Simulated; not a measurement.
**Geometry relaxation, with input and output: C$_{3}$H$_{5}$Al**

The run: geometry relaxation of C$_{3}$H$_{5}$Al. Method and program: RKS PBE0-D4/def2-TZVP.

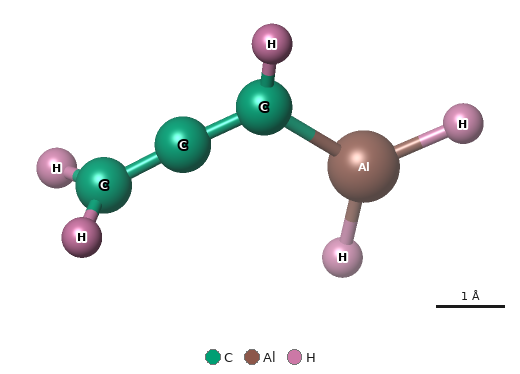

Fig. 1: The structure as given in the input (ball-and-stick view, seen at a tilt). Sticks mark near contacts.

## Key numbers

| quantity | value |
| --- | --- |
| outcome | converged |
| total energy | −9781.6857 eV |
| mean-field energy | −9781.5525 eV |
| dispersion energy | −0.1332 eV |
| SCF solution under orbital rotations | stable |
| largest force (length of the vector) at the end | 0.001 eV/Å |
| dipole moment | 0.58 D |
| hardware | 2 threads of Arm Neoverse V1, 23 GiB of memory available, shared host |
| wall time | 45 s (CPU time 88 s) |
| peak memory | 0.32 GiB |

## Input
```yaml
crystal:
  periodic: [false, false, false]
  atoms:
    - {symbol: C, position_ang: [-0.314670, -1.382965, 1.272950]}
    - {symbol: C, position_ang: [-0.663941, 0.351957, -0.686114]}
    - {symbol: C, position_ang: [-0.521707, -0.528082, 0.290376]}
    - {symbol: Al, position_ang: [0.846416, 1.520306, -1.085573]}
    - {symbol: H, position_ang: [2.176881, 1.362011, -0.214386]}
    - {symbol: H, position_ang: [0.726582, 2.599206, -2.262849]}
    - {symbol: H, position_ang: [-1.626095, 0.386511, -1.234554]}
    - {symbol: H, position_ang: [0.096685, -2.387513, 1.079112]}
    - {symbol: H, position_ang: [-0.556042, -1.123178, 2.317073]}
basis:
  gaussian: {orbitals: def2-TZVP}
hamiltonian: {xc: pbe0, dispersion: d4}
relax: {f_tol: 0.005, max_steps: 200}
```

Command:
```bash
dft run in.yaml --threads 2 --pin off --events-out ev --progress --plain --max-ram 4352MiB
```

## Output
```
Functional definition: PBE0
  name "PBE0"
  cite "Adamo & Barone, J. Chem. Phys. 110, 6158 (1999) doi:10.1063/1.478522"
  cite "Perdew, Burke & Ernzerhof, Phys. Rev. Lett. 77, 3865 (1996) doi:10.1103/PhysRevLett.77.3865"
  parent pbe
  parameter a = 0.25
  parameter kappa = 0.804
  parameter beta = 0.06672455060314922
  exchange = (1 - a)*pbe_x(kappa = kappa, mu = beta*pi^2/3) + a*exact_x
  correlation = pbe_c(beta = beta)
1039 factors; their error is unknown
mean field evaluation 1: about -9774.8942 eV, gradient 5.1e1 eV
mean field evaluation 2: about -9771.8453 eV, gradient 5.8e1 eV
mean field evaluation 4: about -9781.4219 eV, gradient 5.8e0 eV
mean field evaluation 8: about -9781.4975 eV, gradient 1.1e-1 eV
mean field evaluation 16: about -9781.5101 eV, gradient 6.2e-5 eV
mean field -9781.51008533 eV, -359.4638654904 hartree, gradient 6.2e-5 eV, S^2 0.000000; 0 other end points of the search recorded, 0 dependent functions left out
the calculation of the forces begins
reference -9781.51011986 eV, -359.4638667590 hartree; 18, 18 occupied and 142, 142 virtual orbitals, 1039 factors
relax step   1: F+E_penalty+E_count = -9781.64196847 eV  Δ(F+E_penalty+E_count) = +0.000e0 eV  max|allowed force component| = 6.047e-1 eV/Å  Δτ_max = 0.0000 Å  (27 SCF iters, accepted)
these checks for a lower state are left out or cut short: starts, cluster_reference, orbital_swaps, neighbouring_geometries, increment
1039 factors; their error is unknown
mean field -9781.54911403 eV, -359.4652997685 hartree, gradient 8.2e-6 eV, S^2 0.000000; 0 other end points of the search recorded, 0 dependent functions left out
[... from here on the field's lines of each further geometry are left out, up to the last ...]
relax step   2: F+E_penalty+E_count = -9781.68195072 eV  Δ(F+E_penalty+E_count) = -3.998e-2 eV  max|allowed force component| = 1.786e-1 eV/Å  Δτ_max = 0.0354 Å  (33 SCF iters, accepted)
relax step   3: F+E_penalty+E_count = -9781.61102415 eV  Δ(F+E_penalty+E_count) = +7.093e-2 eV  max|allowed force component| = 7.994e-1 eV/Å  Δτ_max = 0.1687 Å  (31 SCF iters, rejected (line search))
relax step   4: F+E_penalty+E_count = -9781.68257845 eV  Δ(F+E_penalty+E_count) = -6.277e-4 eV  max|allowed force component| = 1.357e-1 eV/Å  Δτ_max = 0.0094 Å  (34 SCF iters, accepted)
relax step   5: F+E_penalty+E_count = -9781.68309749 eV  Δ(F+E_penalty+E_count) = -5.190e-4 eV  max|allowed force component| = 1.774e-1 eV/Å  Δτ_max = 0.0456 Å  (32 SCF iters, accepted)
relax step   6: F+E_penalty+E_count = -9781.68506652 eV  Δ(F+E_penalty+E_count) = -1.969e-3 eV  max|allowed force component| = 1.055e-1 eV/Å  Δτ_max = 0.0186 Å  (32 SCF iters, accepted)
relax step   7: F+E_penalty+E_count = -9781.68504466 eV  Δ(F+E_penalty+E_count) = +2.186e-5 eV  max|allowed force component| = 8.617e-2 eV/Å  Δτ_max = 0.0147 Å  (33 SCF iters, rejected (line search))
relax step   8: F+E_penalty+E_count = -9781.68554341 eV  Δ(F+E_penalty+E_count) = -4.769e-4 eV  max|allowed force component| = 3.794e-2 eV/Å  Δτ_max = 0.0073 Å  (33 SCF iters, accepted)
relax step   9: F+E_penalty+E_count = -9781.68561563 eV  Δ(F+E_penalty+E_count) = -7.222e-5 eV  max|allowed force component| = 5.380e-2 eV/Å  Δτ_max = 0.0109 Å  (32 SCF iters, accepted)
relax step  10: F+E_penalty+E_count = -9781.68566544 eV  Δ(F+E_penalty+E_count) = -4.981e-5 eV  max|allowed force component| = 1.924e-2 eV/Å  Δτ_max = 0.0034 Å  (33 SCF iters, accepted)
relax step  11: F+E_penalty+E_count = -9781.68567350 eV  Δ(F+E_penalty+E_count) = -8.068e-6 eV  max|allowed force component| = 5.106e-3 eV/Å  Δτ_max = 0.0013 Å  (34 SCF iters, accepted)
relax step  12: F+E_penalty+E_count = -9781.68567485 eV  Δ(F+E_penalty+E_count) = -1.342e-6 eV  max|allowed force component| = 5.100e-3 eV/Å  Δτ_max = 0.0013 Å  (34 SCF iters, accepted)
relax step  13: F+E_penalty+E_count = -9781.68567471 eV  Δ(F+E_penalty+E_count) = +1.387e-7 eV  max|allowed force component| = 2.339e-3 eV/Å  Δτ_max = 0.0014 Å  (34 SCF iters, rejected (line search))
the calculation of the forces begins
reference -9781.55249911 eV, -359.4654241680 hartree; 18, 18 occupied and 142, 142 virtual orbitals, 1039 factors
relax step  14: F+E_penalty+E_count = -9781.68567666 eV  Δ(F+E_penalty+E_count) = -1.811e-6 eV  max|allowed force component| = 7.631e-4 eV/Å  Δτ_max = 0.0006 Å  (34 SCF iters, accepted)
1039 factors; their error is unknown
mean field evaluation 128: about -9781.5525 eV, gradient 1.3e-3 eV
```

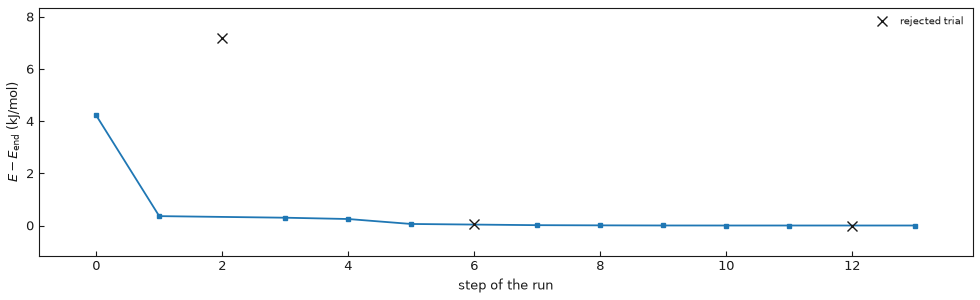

Fig. 2: Progress of the relaxation, step by step (the first geometry is step 0 here and step 1 in the log).

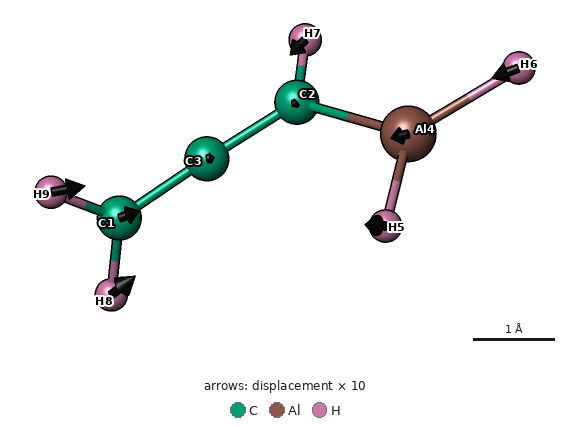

Fig. 3: The starting structure with the displacements as black arrows, magnified 10 times (ball-and-stick view, seen at a tilt). The two geometries are laid on each other by the best rigid fit. Over 13 geometry steps the energy falls by 4.22 kJ/mol. The largest force component goes from 0.6 to 0.00076 eV/Å. The line search rejected the trial steps at points 2, 6, 12 (counted from 0) and went back. The atom that moves furthest after the best rigid fit is H9 (0.044 Å). By element the largest moves are H 0.044 Å, C 0.029 Å, Al 0.025 Å. Among the contacts that change: C2–H7 1.108 → 1.089 Å, C1–H8 1.103 → 1.084 Å, C1–C3 1.319 → 1.302 Å, C2–Al4 1.951 → 1.935 Å. (Atoms are counted from 1 in the order of the input.)

```
mean field -9781.55246484 eV, -359.4654229087 hartree, gradient 8.0e-6 eV, S^2 0.000000; 1 other end points of the search recorded, 0 dependent functions left out
the calculation of the forces begins
reference -9781.55249911 eV, -359.4654241680 hartree; 18, 18 occupied and 142, 142 virtual orbitals, 1039 factors
Total energy: -9781.68571093 eV, -359.4703196118 hartree
Atom 0 at    -0.307980    -1.361518     1.255233 Å, force    -0.000114     0.000048    -0.000053 eV/Å
Atom 1 at    -0.663465     0.344368    -0.681418 Å, force    -0.000423     0.000371    -0.000645 eV/Å
Atom 2 at    -0.517721    -0.521260     0.283016 Å, force    -0.000063    -0.000763     0.000282 eV/Å
Atom 3 at     0.837655     1.501060    -1.071495 Å, force    -0.000079     0.000311    -0.000418 eV/Å
Atom 4 at     2.152964     1.336528    -0.206125 Å, force    -0.000066    -0.000041     0.000079 eV/Å
Atom 5 at     0.723209     2.575838    -2.233552 Å, force     0.000110     0.000014     0.000057 eV/Å
Atom 6 at    -1.613977     0.371431    -1.212948 Å, force     0.000628    -0.000008     0.000547 eV/Å
Atom 7 at     0.099246    -2.347829     1.062998 Å, force     0.000042     0.000003    -0.000023 eV/Å
Atom 8 at    -0.545820    -1.100365     2.280326 Å, force    -0.000036     0.000065     0.000174 eV/Å
Dipole moment:    -0.089322    -0.076472     0.031033 e Å
```

## Trajectory as extended XYZ (Å, eV, eV/Å), 14 frames, from step=1 to step=14
```
9
Properties=species:S:1:pos:R:3:forces:R:3 step=1 energy=-9781.64197
C    -0.3147   -1.3830    1.2730   -0.0630   0.2765  -0.3094
C    -0.6639    0.3520   -0.6861   -0.1593  -0.5428   0.4624
C    -0.5217   -0.5281    0.2904    0.0130   0.0321  -0.0350
Al    0.8464    1.5203   -1.0856   -0.0215  -0.0553   0.0426
H     2.1769    1.3620   -0.2144   -0.1696   0.0208  -0.1108
H     0.7266    2.5992   -2.2628    0.0059  -0.1335   0.1421
H    -1.6261    0.3865   -1.2346    0.5030  -0.0654   0.3436
H     0.0967   -2.3875    1.0791   -0.2293   0.5783   0.0690
H    -0.5560   -1.1232    2.3171    0.1210  -0.1107  -0.6047
9
Properties=species:S:1:pos:R:3:forces:R:3 step=2 energy=-9781.68195
C    -0.3083   -1.3671    1.2593   -0.0367  -0.0257   0.0023
C    -0.6579    0.3428   -0.6825   -0.0804  -0.0172   0.1024
C    -0.5157   -0.5247    0.2851    0.0131   0.0201  -0.0309
Al    0.8449    1.5058   -1.0775   -0.0648  -0.0390   0.0222
H     2.1643    1.3512   -0.2136   -0.0191  -0.0023  -0.0142
H     0.7199    2.5755   -2.2450    0.0065  -0.0134   0.0142
H    -1.6193    0.3853   -1.2046    0.1786  -0.0572   0.0484
H     0.1074   -2.3555    1.0688   -0.0823   0.1472   0.0189
H    -0.5711   -1.1152    2.2861    0.0851  -0.0125  -0.1633
9
Properties=species:S:1:pos:R:3:forces:R:3 step=3 energy=-9781.61102 accepted=F
C    -0.3375   -1.3658    1.2449    0.2336   0.0521   0.7994
C    -0.6727    0.3635   -0.6559   -0.0825  -0.0968  -0.7747
C    -0.5365   -0.5136    0.2901   -0.0145   0.0217   0.0300
Al    0.8330    1.5101   -1.0475   -0.0381  -0.0759  -0.0631
H     2.1462    1.3504   -0.1910    0.0692   0.0022   0.0755
H     0.7135    2.5694   -2.2139   -0.0014   0.0777  -0.0550
H    -1.5731    0.3047   -1.2773   -0.0351   0.3395   0.3462
H     0.0063   -2.3693    1.0336    0.1563  -0.0474   0.0197
H    -0.4151   -1.0512    2.2930   -0.2874  -0.2730  -0.3781
9
Properties=species:S:1:pos:R:3:forces:R:3 step=4 energy=-9781.68258
C    -0.3086   -1.3676    1.2605   -0.0285   0.0224  -0.0891
C    -0.6574    0.3432   -0.6817   -0.0335  -0.0419   0.1357
C    -0.5153   -0.5247    0.2861    0.0225   0.0347  -0.0380
Al    0.8437    1.5075   -1.0799   -0.0622  -0.0615   0.0495
H     2.1588    1.3442   -0.2107   -0.0133   0.0099  -0.0240
H     0.7212    2.5786   -2.2456    0.0065  -0.0116   0.0112
H    -1.6171    0.3819   -1.2027    0.1136  -0.0458   0.0144
H     0.1084   -2.3540    1.0653   -0.0803   0.1256   0.0467
H    -0.5696   -1.1108    2.2848    0.0753  -0.0318  -0.1063
9
Properties=species:S:1:pos:R:3:forces:R:3 step=5 energy=-9781.68310
C    -0.3222   -1.3693    1.2540    0.1015   0.0450   0.1339
C    -0.6610    0.3440   -0.6805   -0.0812  -0.0320  -0.0587
C    -0.5232   -0.5246    0.2832    0.0062  -0.0023   0.0038
Al    0.8406    1.5038   -1.0703   -0.0238  -0.0274  -0.0002
H     2.1567    1.3477   -0.2041   -0.0048  -0.0019   0.0007
H     0.7213    2.5747   -2.2352    0.0014   0.0017   0.0025
H    -1.6115    0.3702   -1.2190    0.0866   0.0249   0.0702
H     0.0914   -2.3557    1.0604   -0.0602   0.0757   0.0252
H    -0.5279   -1.0925    2.2876   -0.0257  -0.0837  -0.1774
9
Properties=species:S:1:pos:R:3:forces:R:3 step=6 energy=-9781.68507
C    -0.3050   -1.3624    1.2558   -0.0522  -0.0259   0.0915
C    -0.6603    0.3443   -0.6797   -0.0404  -0.0015  -0.0480
C    -0.5157   -0.5219    0.2842    0.0160   0.0022   0.0045
Al    0.8386    1.5036   -1.0719   -0.0024  -0.0107  -0.0006
H     2.1544    1.3458   -0.2063    0.0009  -0.0012   0.0025
H     0.7214    2.5748   -2.2364   -0.0015   0.0051  -0.0035
H    -1.6117    0.3689   -1.2131    0.0395   0.0141   0.0353
H     0.0861   -2.3561    1.0598    0.0077   0.0572   0.0237
H    -0.5437   -1.0987    2.2836    0.0324  -0.0393  -0.1055
9
Properties=species:S:1:pos:R:3:forces:R:3 step=7 energy=-9781.68505 accepted=F
C    -0.3119   -1.3647    1.2557    0.0331   0.0372   0.0037
C    -0.6601    0.3450   -0.6797    0.0629   0.0380   0.0229
C    -0.5077   -0.5168    0.2868   -0.0862  -0.0675  -0.0065
Al    0.8391    1.5027   -1.0746   -0.0058   0.0113  -0.0030
H     2.1552    1.3439   -0.2094   -0.0001  -0.0021  -0.0015
H     0.7211    2.5746   -2.2392    0.0031  -0.0016   0.0001
H    -1.6127    0.3711   -1.2066   -0.0083  -0.0147  -0.0069
H     0.0963   -2.3503    1.0622   -0.0070  -0.0015  -0.0038
H    -0.5552   -1.1073    2.2807    0.0082   0.0009  -0.0050
9
Properties=species:S:1:pos:R:3:forces:R:3 step=8 energy=-9781.68554
C    -0.3092   -1.3640    1.2562   -0.0064  -0.0038   0.0331
C    -0.6590    0.3442   -0.6795   -0.0138   0.0018  -0.0079
C    -0.5144   -0.5215    0.2850   -0.0074  -0.0037  -0.0063
Al    0.8390    1.5030   -1.0729   -0.0164   0.0201  -0.0303
H     2.1530    1.3437   -0.2083    0.0241  -0.0017   0.0134
H     0.7209    2.5763   -2.2385    0.0017  -0.0169   0.0184
H    -1.6103    0.3719   -1.2102    0.0078  -0.0007   0.0073
H     0.0923   -2.3530    1.0621   -0.0024   0.0207   0.0101
H    -0.5483   -1.1023    2.2821    0.0128  -0.0159  -0.0379
9
Properties=species:S:1:pos:R:3:forces:R:3 step=9 energy=-9781.68562
C    -0.3063   -1.3604    1.2546    0.0004  -0.0041   0.0024
C    -0.6663    0.3443   -0.6833    0.0105  -0.0438   0.0525
C    -0.5186   -0.5213    0.2822   -0.0123   0.0465  -0.0538
Al    0.8363    1.4991   -1.0703    0.0119   0.0133  -0.0073
H     2.1509    1.3349   -0.2029   -0.0070  -0.0032  -0.0012
H     0.7269    2.5749   -2.2325   -0.0022  -0.0036   0.0026
H    -1.6174    0.3713   -1.2132   -0.0025   0.0001  -0.0026
H     0.1010   -2.3465    1.0617    0.0004  -0.0013   0.0047
H    -0.5424   -1.0979    2.2797    0.0008  -0.0040   0.0028
9
Properties=species:S:1:pos:R:3:forces:R:3 step=10 energy=-9781.68567
C    -0.3074   -1.3614    1.2549    0.0004  -0.0007   0.0064
C    -0.6638    0.3445   -0.6819    0.0019  -0.0144   0.0182
C    -0.5173   -0.5211    0.2829   -0.0069   0.0137  -0.0192
Al    0.8374    1.5007   -1.0712    0.0005   0.0064  -0.0072
H     2.1515    1.3363   -0.2041    0.0018   0.0002   0.0004
H     0.7241    2.5750   -2.2344    0.0012  -0.0031   0.0041
H    -1.6149    0.3716   -1.2123   -0.0005   0.0001  -0.0011
H     0.0991   -2.3480    1.0620   -0.0008   0.0027   0.0040
H    -0.5446   -1.0995    2.2802    0.0025  -0.0049  -0.0056
9
Properties=species:S:1:pos:R:3:forces:R:3 step=11 energy=-9781.68567
C    -0.3078   -1.3616    1.2550    0.0001   0.0011   0.0043
C    -0.6636    0.3445   -0.6814   -0.0004  -0.0020   0.0030
C    -0.5174   -0.5211    0.2830   -0.0025  -0.0001  -0.0028
Al    0.8375    1.5009   -1.0716   -0.0001   0.0039  -0.0034
H     2.1520    1.3369   -0.2051    0.0022  -0.0004   0.0011
H     0.7241    2.5753   -2.2343   -0.0001  -0.0018   0.0016
H    -1.6145    0.3714   -1.2122   -0.0002   0.0004  -0.0010
H     0.0990   -2.3481    1.0623   -0.0009   0.0022   0.0023
H    -0.5453   -1.1001    2.2803    0.0019  -0.0034  -0.0051
9
Properties=species:S:1:pos:R:3:forces:R:3 step=12 energy=-9781.68568
C    -0.3079   -1.3614    1.2552    0.0008  -0.0024   0.0019
C    -0.6638    0.3443   -0.6815    0.0041   0.0051  -0.0012
C    -0.5178   -0.5213    0.2830   -0.0023   0.0005  -0.0009
Al    0.8376    1.5011   -1.0716   -0.0017  -0.0022   0.0012
H     2.1526    1.3362   -0.2059   -0.0003   0.0005  -0.0005
H     0.7236    2.5759   -2.2338   -0.0002  -0.0006   0.0006
H    -1.6142    0.3718   -1.2130   -0.0003  -0.0022   0.0005
H     0.0998   -2.3476    1.0631   -0.0006   0.0001  -0.0005
H    -0.5459   -1.1006    2.2804    0.0004   0.0012  -0.0011
9
Properties=species:S:1:pos:R:3:forces:R:3 step=13 energy=-9781.68568 accepted=F
C    -0.3080   -1.3615    1.2552   -0.0004   0.0001   0.0000
C    -0.6634    0.3443   -0.6815   -0.0007  -0.0023  -0.0011
C    -0.5179   -0.5213    0.2829    0.0020   0.0000   0.0009
Al    0.8376    1.5012   -1.0714    0.0003  -0.0003  -0.0012
H     2.1529    1.3366   -0.2060    0.0001   0.0002   0.0003
H     0.7230    2.5760   -2.2334    0.0002   0.0003   0.0002
H    -1.6137    0.3711   -1.2132   -0.0010   0.0020   0.0007
H     0.0985   -2.3481    1.0630    0.0010   0.0007   0.0000
H    -0.5450   -1.0999    2.2804   -0.0015  -0.0006   0.0001
9
Properties=species:S:1:pos:R:3:forces:R:3 step=14 energy=-9781.68568
C    -0.3080   -1.3615    1.2552   -0.0001   0.0000  -0.0001
C    -0.6635    0.3444   -0.6814   -0.0004   0.0004  -0.0006
C    -0.5177   -0.5213    0.2830   -0.0001  -0.0008   0.0003
Al    0.8377    1.5011   -1.0715   -0.0001   0.0003  -0.0004
H     2.1530    1.3365   -0.2061   -0.0001   0.0000   0.0001
H     0.7232    2.5758   -2.2336    0.0001   0.0000   0.0001
H    -1.6140    0.3714   -1.2129    0.0006   0.0000   0.0005
H     0.0992   -2.3478    1.0630    0.0000   0.0000   0.0000
H    -0.5458   -1.1004    2.2803    0.0000   0.0001   0.0002
```
